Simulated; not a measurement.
# Single-point calculation of W₄AuSi₈

- system: W₄AuSi₈ (slab, 13 atoms in the cell)
- method: DFT PBEsol, scalar-relativistic, plane waves, PAW, no spin polarisation

The structure derives from an entry of the Crystallography Open Database. It belongs to a series of runs on one base structure; here: Au lifted by +0.70 A from its best place. Figures and captions count atoms from 1; the log counts them from 0 in places.

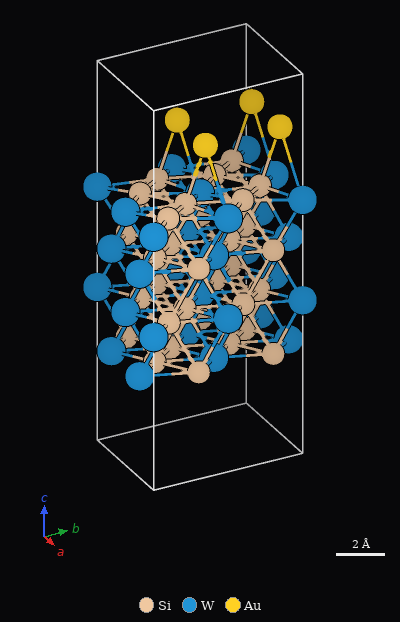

Fig. 1: The structure as given in the input (ball-and-stick view of the 2 × 2 repeat of the cell, with the vacuum cut short, seen slightly off an axis). An atom can appear more than once, as a periodic image.

## Results in brief

- outcome: converged
- electrons treated: 107
- free energy: −59003.3384 eV
- work function, top face: 5.18 eV
- work function, bottom face: 4.23 eV
- Fermi energy: 3.608 eV
- gap on the k-point mesh: none (metallic)
- work function (upper face): 5.18 eV
- largest force (length of the vector): 2.090 eV/Å
- hardware: 2 threads of Arm Neoverse V2, 24 GiB of memory available, shared host
- wall time: 58 s (CPU time 1.9 min)
- peak memory: 1 GiB

Warnings of the run: the exchange-correlation potential is rough where the density is thin. Spin–orbit coupling is left out, which matters for Au and W.

## Input
```yaml
crystal:
  lattice:
    - [4.5290183165, 0.0, 0.0]
    - [-2.2645091583, 3.9078662618, 0.0]
    - [0.0, 0.0, 25.7935274748]
  atoms:
    - { symbol: Si, position: [0.1655010553, 0.3310021106, 0.3295400371] }
    - { symbol: Si, position: [0.8344989447, 0.6689978894, 0.3295400371] }
    - { symbol: W, position: [0.5, 0.0, 0.3295400371] }
    - { symbol: Si, position: [0.6655010553, 0.3310021106, 0.417333735] }
    - { symbol: Si, position: [0.3344989447, 0.6689978894, 0.417333735] }
    - { symbol: W, position: [0.0, 0.0, 0.417333735] }
    - { symbol: Si, position: [0.166012576, 0.3320251519, 0.5057372137] }
    - { symbol: Si, position: [0.833987424, 0.6679748481, 0.5057372137] }
    - { symbol: W, position: [0.5, 0.0, 0.5038736388] }
    - { symbol: Si, position: [0.6614332966, 0.3228665932, 0.5945089737] }
    - { symbol: Si, position: [0.3385667034, 0.6771334068, 0.5945089737] }
    - { symbol: W, position: [0.0, 0.0, 0.5880120847] }
    - { symbol: Au, position: [0.6614332966, 0.8228665932, 0.7035741987] }
basis:
  ecutwfc: 420
kpoints:
  mp_grid: { grid: [7, 7, 1] }
hamiltonian:
  xc: pbesol
scf:
  occupations: { method: gaussian, width: 0.1 }
output:
  forces: true
  stress: true
  eigenvalues: true
  write_density: true
  write_potential: true
  elf: true
  volumetric_format: npy
efield:
  axis: 3
  dipole_correction: true
  ramp_width: 0.04
```

Command:
```bash
dft run input.yaml --threads 2 --pin off --max-ram 5120MiB --backend cpu --events-out ev --progress --plain --runs-dir out
```

## Output
```
Engine: dft, aarch64-unknown-linux-gnu
Pseudopotentials: kind: paw
Pseudopotential: Si, paw, valence charge 4, recommended cutoff 420 eV (normal), Si.paw
Pseudopotential: W, paw, valence charge 14, recommended cutoff 420 eV (normal), W.paw
Pseudopotential: Au, paw, valence charge 19, recommended cutoff 420 eV (normal), Au.paw
Functional definition: PBEsol
  exchange = pbesol_x
  correlation = pbesol_c
Crystal: 13 atoms, lattice volume = 456.514 Å³
Basis set: ecut = 420 eV, 8917 PW (Γ), exchange–correlation on 64×64×360 points (8 copies of the dense FFT grid, shifted against one another)
Bands: 67, of which v1, the nominal top of the filled ones, is band 54 counted from 1 (53 counted from 0)
Symmetry: 1 space group operations
Space group: P1 (ITA 1), of the structure as read, at distance tolerance 7.7e-5 Å
k-points: 25 of 49 (time reversal used)
Non-local potential: Si, projectors of the file, l = 0: 2, l = 1: 2, l = 2: 2
Non-local potential: W, projectors of the file, l = 0: 3, l = 1: 2, l = 2: 2, l = 3: 1
Non-local potential: Au, projectors of the file, l = 0: 3, l = 1: 2, l = 2: 2, l = 3: 1
PAW form: soft (Blöchl's): semilocal exchange-correlation on the pseudo side does not see the compensation charge
PAW frozen core: Si, regenerated for the run's functional, and the local potential with it (the file was generated under x = pbe(κ = 0.804, μ = 0.2195149727645171), c = pbe(β = 0.06672455060314922))
PAW frozen core: W, regenerated for the run's functional, and the local potential with it (the file was generated under x = pbe(κ = 0.804, μ = 0.2195149727645171), c = pbe(β = 0.06672455060314922))
PAW frozen core: Au, regenerated for the run's functional, and the local potential with it (the file was generated under x = pbe(κ = 0.804, μ = 0.2195149727645171), c = pbe(β = 0.06672455060314922))
PAW one-centre angular grid: Si, 110 points (default); XC on 64 Gauss nodes
PAW one-centre angular grid: W, 590 points (default); XC on 64 Gauss nodes
PAW one-centre angular grid: Au, 590 points (default); XC on 64 Gauss nodes
Initial density: superposition of atomic densities (neutral atoms: chi_scale 0, normalization atom), corrected by the library's trained network
Initial wavefunctions: pseudopotential atomic-orbital guess
Functional: x = pbesol(κ = 0.804, μ = 0.12345679012345678), c = pbesol(β = 0.046)
SCF iter   1: F=—  HF=-59003.467794 eV  |F-HF|=—  |Δ(HF+E_count)|=         —  Δρ=6.69e-3  dr2=1.37e0  ethr=1.77e-3  p=-0.049 e·Å  D=-1.94e-2 V/Å  ΔV_dip=0.50 eV  dr2_dipole=7.75e-2  V_vac-E_F(+/−)=4.91/4.41 eV  ⟨swp⟩=10.7  Hψ=10033  notcnv=0  defer=1
efield: sawtooth ramp at fractional position 0.9966 (placed from the atoms, in the widest stretch of the axis that holds none; the zero of the levels goes with the place), width 0.0400; the density the first Hamiltonian is built on has a dipole p = -0.049 e·Å; the dipole correction subtracts the counter field D = -1.94e-2 V/Å, which shifts the + side's vacuum level by +0.50 eV against the − side's; the planar-averaged density in the ramp window peaks in size at 5.7e-5 e/Å³
preconditioner: auto → LDOS  [metal: Δε(μ)=0.019 eV  Ē_g=6.538 eV  σ=0.100 eV  W_gap=0.11  n_scr=82 (ndim 8)  ℏωp=14.2 eV  f_vac=0.499  D(μ)=4.70/eV (n_scr^D=10)  β→1.0]
SCF iter   2: F=—  HF=-59003.408580 eV  |F-HF|=—  |Δ(HF+E_count)|=   5.92e-2  Δρ=4.80e-3  dr2=1.05e0  ethr=1.28e-3  p=-0.107 e·Å  D=-4.23e-2 V/Å  ΔV_dip=1.09 eV  dr2_dipole=6.33e-2  V_vac-E_F(+/−)=5.17/4.08 eV  ⟨swp⟩=3.1  Hψ=2837  notcnv=0  defer=158
SCF iter   3: F=—  HF=-59003.335417 eV  |F-HF|=—  |Δ(HF+E_count)|=   7.32e-2  Δρ=8.03e-4  dr2=7.39e-3  ethr=9.85e-4  p=-0.085 e·Å  D=-3.36e-2 V/Å  ΔV_dip=0.87 eV  dr2_dipole=9.25e-4  V_vac-E_F(+/−)=5.15/4.28 eV  ⟨swp⟩=2.1  Hψ=2133  notcnv=0  defer=158
SCF iter   4: F=—  HF=-59003.338170 eV  |F-HF|=—  |Δ(HF+E_count)|=   2.75e-3  Δρ=3.56e-4  dr2=1.51e-3  ethr=6.90e-6  p=-0.089 e·Å  D=-3.52e-2 V/Å  ΔV_dip=0.91 eV  dr2_dipole=3.70e-5  V_vac-E_F(+/−)=5.17/4.26 eV  ⟨swp⟩=3.1  Hψ=3067  notcnv=0  defer=156
SCF iter   5: F=—  HF=-59003.338145 eV  |F-HF|=—  |Δ(HF+E_count)|=   2.47e-5  Δρ=1.93e-4  dr2=5.56e-4  ethr=1.41e-6  p=-0.091 e·Å  D=-3.60e-2 V/Å  ΔV_dip=0.93 eV  dr2_dipole=4.37e-5  V_vac-E_F(+/−)=5.17/4.24 eV  ⟨swp⟩=2.3  Hψ=2449  notcnv=0  defer=156
SCF iter   6: F=—  HF=-59003.338080 eV  |F-HF|=—  |Δ(HF+E_count)|=   6.46e-5  Δρ=7.05e-5  dr2=4.47e-5  ethr=5.20e-7  p=-0.092 e·Å  D=-3.65e-2 V/Å  ΔV_dip=0.94 eV  dr2_dipole=3.23e-7  V_vac-E_F(+/−)=5.18/4.24 eV  ⟨swp⟩=2.4  Hψ=2678  notcnv=0  defer=156
SCF iter   7: F=—  HF=-59003.338352 eV  |F-HF|=—  |Δ(HF+E_count)|=   2.72e-4  Δρ=1.99e-5  dr2=3.18e-6  ethr=4.17e-8  p=-0.092 e·Å  D=-3.65e-2 V/Å  ΔV_dip=0.94 eV  dr2_dipole=1.58e-7  V_vac-E_F(+/−)=5.17/4.23 eV  ⟨swp⟩=2.4  Hψ=2959  notcnv=0  defer=155
SCF iter   8: F=—  HF=-59003.338353 eV  |F-HF|=—  |Δ(HF+E_count)|=   1.40e-6  Δρ=6.70e-6  dr2=4.59e-7  ethr=2.97e-9  p=-0.092 e·Å  D=-3.66e-2 V/Å  ΔV_dip=0.94 eV  dr2_dipole=4.48e-9  V_vac-E_F(+/−)=5.17/4.23 eV  ⟨swp⟩=3.4  Hψ=3345  notcnv=0  defer=155
SCF iter   9: F=-59003.338354 eV  HF=-59003.338354 eV  |F-HF|=1.06e-8  |Δ(HF+E_count)|=   3.24e-7  Δρ=2.52e-6  dr2=7.17e-8  ethr=9.35e-11  p=-0.092 e·Å  D=-3.66e-2 V/Å  ΔV_dip=0.94 eV  dr2_dipole=4.67e-10  V_vac-E_F(+/−)=5.17/4.23 eV  ⟨swp⟩=27.5  Hψ=17759  notcnv=0
SCF 1 converged in 9 iterations: F = -59003.338354 eV  dr2 = 7.17e-8
  greatest PAW one-centre occupation: 1.001 electrons in one spin orbital (limit 2), on the Au atom at site 12 (counted from 0), in its partial waves of l = 0
```

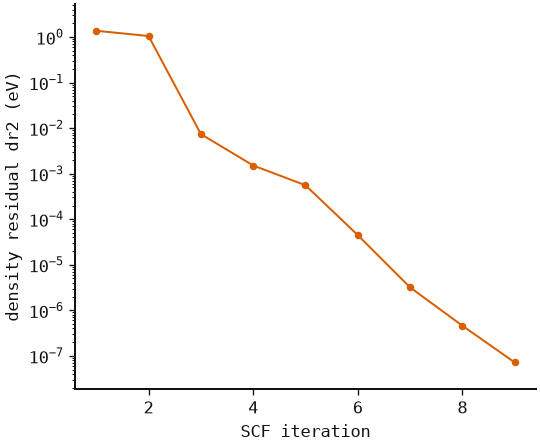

Fig. 2: Convergence of the self-consistent field: density residual dr2 against the SCF iteration. The residual falls at every step.

```
WARN: The input density's exchange-correlation potential varies sharply where the density is thin. Do not read a vacuum level from v_tot or v_xc, or from such a field of the output density. On a cell that repeats whose density bears no net charge and no dipole along the vacuum's axis use v_es (v_loc + v_h of the components); under efield.dipole_correction with no amplitude use v_es + v_field, which holds any external_charges[].barrier, or the levels of the report's work_function block, which leave it out; under a non-zero efield.amplitude the vacuum is tilted and has no level; on a cell that repeats and bears such a dipole with no correction it is tilted too, and efield.dipole_correction with no amplitude gives each side of its ramp a level where efield: is served; in a cell that repeats whose density bears a net charge (total_charge, or a fill off its count) it is curved and has none; of a slab under crystal.periodic whose density bears no net charge use v_es, which has a level on each side, short of where the two are joined; of another it falls or rises all the way out and has none; of a slab beside external_charges read slab_vacuum_level instead, which it has where they leave it neutral. The grid or the basis barely resolves most such structure, and the values can differ between equally converged runs; as a rule a tighter scf.convergence.dr2_threshold does not remove it. Where the density itself ripples (under the LDA too) a higher basis.ecutwfc lessens it. The files hold the spikes' plane waves up to the density's cutoff. Files: v_tot and the like, and their columns of v_z.tsv (output.write_potential); v_xc and the like, and their columns of v_comp_z.tsv (output.write_potential_components); where files of the output density stand in their place, no point of their own thin density is over the threshold below, and this is of outcome.potential() and, of a run that writes arrays (npy), the arrays of these names. Measured: with its Gaussian average of σ = 0.25 Å subtracted twice, the exchange-correlation potential is over 0.1 eV at 17 of the grid points where the equally averaged density (valence and model cores) is under 1e-3 e/Å³, and 0.130 eV at the most among them, at an averaged density of 3.1e-7 e/Å³. See output.write_potential in the manual, Limitations
SCF converged after 9 iterations
Free energy (F): -59003.338354 eV
Harris-Foulkes:  -59003.338354 eV  (|F-HF|=1.06e-8)
Internal energy: -59003.306919 eV  (E = F + TS)
E sigma→0 (E₀):  -59003.322636 eV
Entropy (-TS):   -0.031435 eV (-2.418 meV/atom)
Fermi energy:    3.607913 eV
Dipole field:    D = -0.036616 V/Å  (p = -0.092378 e·Å, saw-weighted, corrected)
Work function:   Φ+ = 5.1750 eV   Φ− = 4.2306 eV
Levels:          The Fermi level and band energies are counted from a zero that moves with the ramp; work functions are not
--- Per-component energies (eV) ---
  E_band       = -1917.241656
  E_kinetic    = 2757.638041
  E_local      = -84289.864982  (includes V_loc(G=0)·N_el)
  E_nonlocal   = 294.217687
  E_hartree    = 40916.754033
  E_xc         = -1732.673134
  E_vxc        = -1613.912398  (∫ρ·V_xc dr)
  E_paw        = -47304.082289  (= ΣΔE_a)
  E_vpaw       = -897.541487  (= ΣTr[D̂ρ^β])
  E_aug_tail   = 0.001150  (compensation charges beyond the density's cutoff)
  E_efield     = 0.001691  (sawtooth field / dipole correction)
  E_vefield    = -1.303861  (∫n·V_field dr)
  E_ewald      = 30353.251751
  E_core_change = 1.449133  (= ΣΔE_core)
  E_smearing   = -0.031435  (= −TS)
  E_closure    = 0.000000  (closes the sum)
  Σ components = -59003.338354   (vs F -59003.338354, Δ=0.00e0)
--- Forces (eV/Å), atoms counted from 1 ---
  atom   1  Si    -0.00019135    -0.27456637    -0.44155768
  atom   2  Si     0.00207919     0.28486104    -0.42248405
  atom   3  W     -0.00523050     0.00004050     1.94574514
  atom   4  Si     0.00197964    -0.16955438    -0.45970093
  atom   5  Si    -0.00120126     0.17743089    -0.47350303
  atom   6  W      0.02365227    -0.00264721    -0.11591850
  atom   7  Si    -0.00099429     0.08872250    -0.09920798
  atom   8  Si     0.00985926    -0.03075452     0.00387833
  atom   9  W      0.01046882     0.00610708    -0.32903419
  atom  10  Si    -0.20858608     0.13279876     0.28727242
  atom  11  Si     0.02379982    -0.07466834     0.80080490
  atom  12  W     -0.17330647    -0.33836642     1.35933277
  atom  13  Au     0.31769372     0.20061250    -2.05576290
  max |Σ_I F_I| component: 1.36e-4 eV/Å
--- Stress (GPa, compression-positive) ---
       -3.180705      -0.185792       0.276956
       -0.185792      -1.461200       0.133186
        0.276956       0.133186      -2.675299
  P = ⅓ Tr σ = -2.4391 GPa (-24.391 kbar)
--- Band table (eV; the first three rows and the last of 25) ---
  k-point 0: bands = ["-99.7772", "-69.9120", "-69.8324", "-69.8216", "-69.5743", "-51.3140", "-51.1655", "-51.1225", "-34.3289", "-34.3265", "-34.2454", "-34.2142", "-34.1999", "-34.1733", "-34.1344", "-34.0991", "-34.0273", "-33.9697", "-33.8672", "-33.8376", "-9.7402", "-8.5680", "-7.0174", "-5.8265", "-2.8079", "-2.6142", "-2.1188", "-1.9469", "-1.8632", "-1.5075", "-1.4294", "-1.2472", "-0.7122", "-0.5561", "-0.5212", "0.1383", "0.5821", "0.6752", "0.7166", "1.1431", "1.2461", "1.2759", "1.4909", "1.6116", "1.6729", "1.7742", "1.8005", "1.8275", "1.8557", "2.1981", "3.4329", "3.9240", "4.0836", "4.2239", "4.2304", "4.3340", "4.3870", "4.5217", "6.7799", "6.9213", "7.0726", "7.3915", "7.4569", "7.4677", "7.5522", "7.7639", "7.9386"]
  k-point 1: bands = ["-99.7772", "-69.9120", "-69.8324", "-69.8216", "-69.5742", "-51.3140", "-51.1655", "-51.1225", "-34.3292", "-34.3262", "-34.2454", "-34.2161", "-34.2003", "-34.1734", "-34.1359", "-34.0995", "-34.0288", "-33.9697", "-33.8675", "-33.8391", "-9.5114", "-8.3546", "-6.8222", "-5.6845", "-3.4837", "-3.1038", "-2.7862", "-2.6653", "-2.4030", "-1.7503", "-1.0700", "-0.5095", "-0.3643", "-0.0059", "0.3680", "0.6817", "0.7430", "0.8222", "0.9540", "1.0587", "1.1662", "1.2692", "1.3675", "1.5701", "1.6258", "1.7089", "1.7536", "1.8245", "1.8453", "2.4256", "3.4186", "3.5298", "3.6388", "3.8349", "3.9156", "3.9586", "4.0960", "4.6250", "5.7760", "6.6287", "6.6859", "6.8375", "7.1790", "7.2341", "7.4077", "7.6176", "7.8539"]
  k-point 2: bands = ["-99.7772", "-69.9120", "-69.8324", "-69.8216", "-69.5742", "-51.3140", "-51.1656", "-51.1226", "-34.3302", "-34.3254", "-34.2451", "-34.2207", "-34.2011", "-34.1734", "-34.1392", "-34.1002", "-34.0322", "-33.9697", "-33.8683", "-33.8424", "-8.8524", "-7.7459", "-6.2740", "-5.3991", "-4.8926", "-4.1856", "-3.7626", "-3.2058", "-2.2913", "-1.4769", "-1.4013", "-0.4270", "-0.0859", "-0.0058", "0.3739", "0.7644", "0.9576", "1.1180", "1.3565", "1.3655", "1.4604", "1.5784", "1.6031", "1.6163", "1.7113", "1.7815", "1.8081", "1.9231", "2.0206", "2.5264", "2.7356", "3.1613", "3.2811", "3.3503", "3.8121", "4.4830", "4.6075", "4.8048", "5.0114", "5.4010", "5.8331", "6.1269", "6.5285", "6.6041", "7.4148", "7.7203", "7.9870"]
  k-point 24: bands = ["-99.7772", "-69.9116", "-69.8325", "-69.8217", "-69.5743", "-51.3140", "-51.1656", "-51.1226", "-34.3652", "-34.3280", "-34.2473", "-34.2149", "-34.2000", "-34.1707", "-34.1384", "-34.0932", "-34.0306", "-33.9603", "-33.8670", "-33.8411", "-8.2710", "-7.1343", "-6.0123", "-5.6385", "-5.1167", "-4.8240", "-3.8122", "-2.5655", "-2.4888", "-2.4448", "-1.1910", "-1.1461", "-0.5147", "-0.2838", "0.2095", "0.3095", "0.7956", "0.9382", "1.1233", "1.3476", "1.4133", "1.4247", "1.5179", "1.6517", "1.7191", "1.8172", "1.8885", "1.9608", "2.0637", "2.6452", "2.8249", "3.0815", "3.2220", "3.3348", "4.0347", "4.7554", "5.4049", "5.5449", "5.6861", "6.2943", "6.3864", "6.7590", "6.8658", "7.2455", "7.3946", "7.4669", "7.6016"]
```

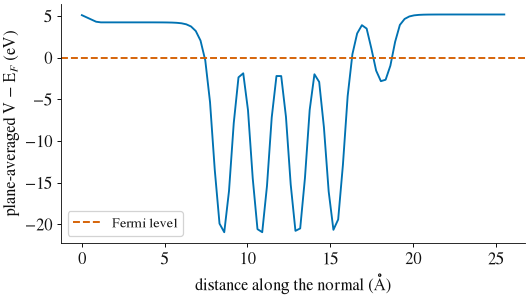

Fig. 3: Plane average of the electrostatic potential energy of an electron across the cell, from the Fermi level. The vacuum level lies 5.18 eV above the Fermi level on the upper side and 4.23 eV on the lower.

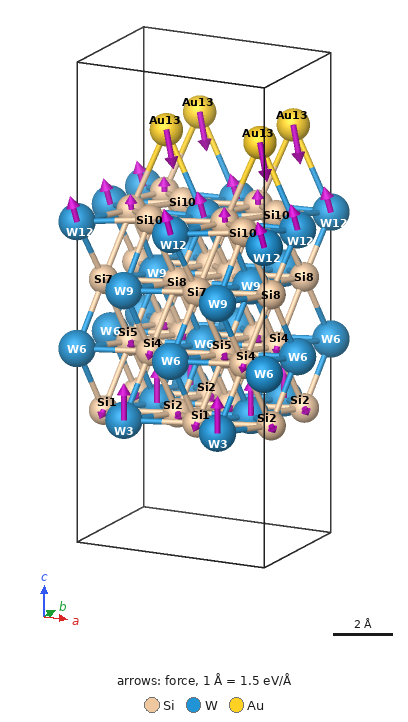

Fig. 4: Forces on the atoms as pink arrows (ball-and-stick view of the 2 × 2 repeat of the cell, with the vacuum cut short, seen slightly off an axis; atoms are numbered from 1 in the order of the input); the smallest are left out. The largest act on Au13 (2.09 eV/Å); W3 (1.95 eV/Å); W12 (1.41 eV/Å); Si11 (0.80 eV/Å). The geometry is not a stationary point of this energy.

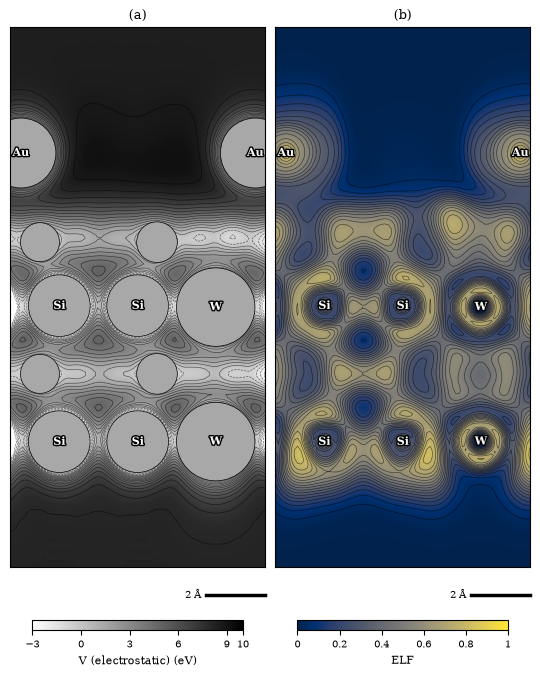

Fig. 5: (a) electrostatic potential energy of an electron; (b) ELF on the (110) plane of the calculation cell, a cut from vacuum to vacuum. Grey discs, where drawn, cover atomic cores. Si–W (2.61 Å): the ELF is about 0.50 at the midpoint. Si–W (2.61 Å): the ELF is about 0.50 at the midpoint. The strong features right at W and Au lie inside the PAW spheres (semicore, d or f shells) and say nothing about bonding. In a PAW calculation such maps are meaningful between the atoms, not at the nuclei.
